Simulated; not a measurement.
# Which axis? Three views of Mg

Mg (space group P6/mmm, No. 191); a = 5.067 Å and c = 3.072 Å. Cell and atoms were relaxed with PBEsol.

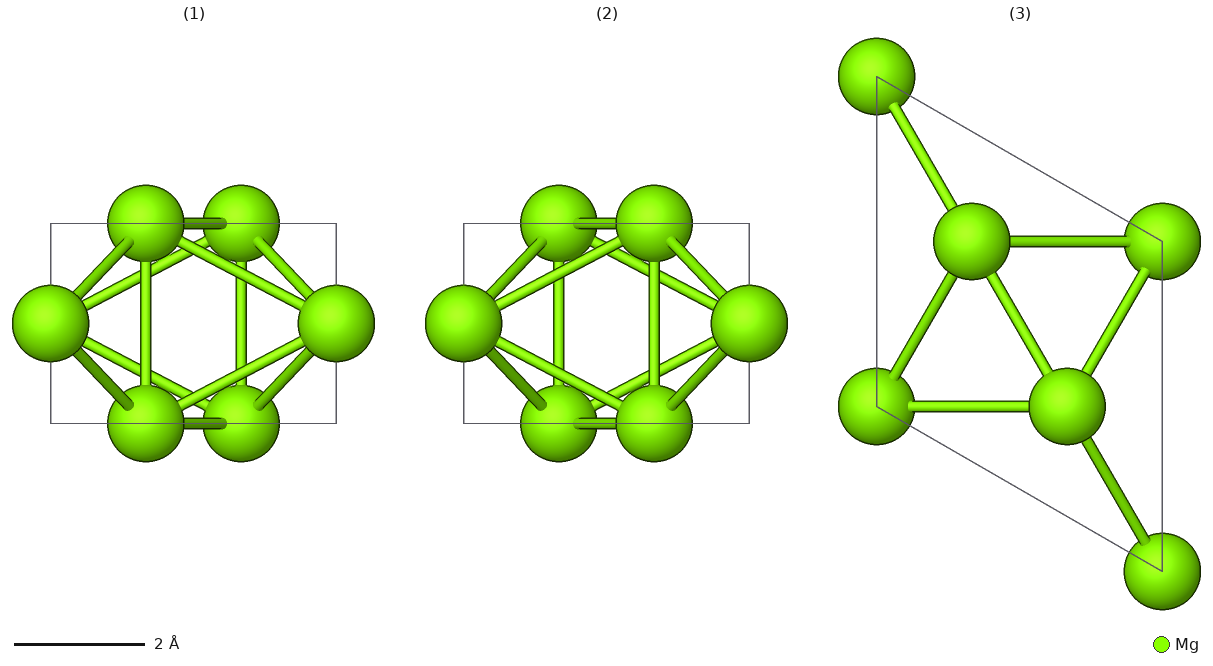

## Read from the plot

1. Which panel looks down c?

## Answers

1. Panel (3). Down c the outline of a hexagonal cell is a rhombus with angles of 60° and 120°, 5.07 Å on a side. The other two show rectangles of 4.39 by 3.07 Å, since a and b make an angle of 120° and so one of them is seen foreshortened.

This is not the usual form of Mg, which has the space group P6₃/mmc.

Cost of the run (cell relaxation, PBEsol, Mg, 3 atoms, k-mesh 9×9×12, cutoff 420 eV): 2.4 s of wall time on 4 threads of Arm Neoverse V2, shared host.
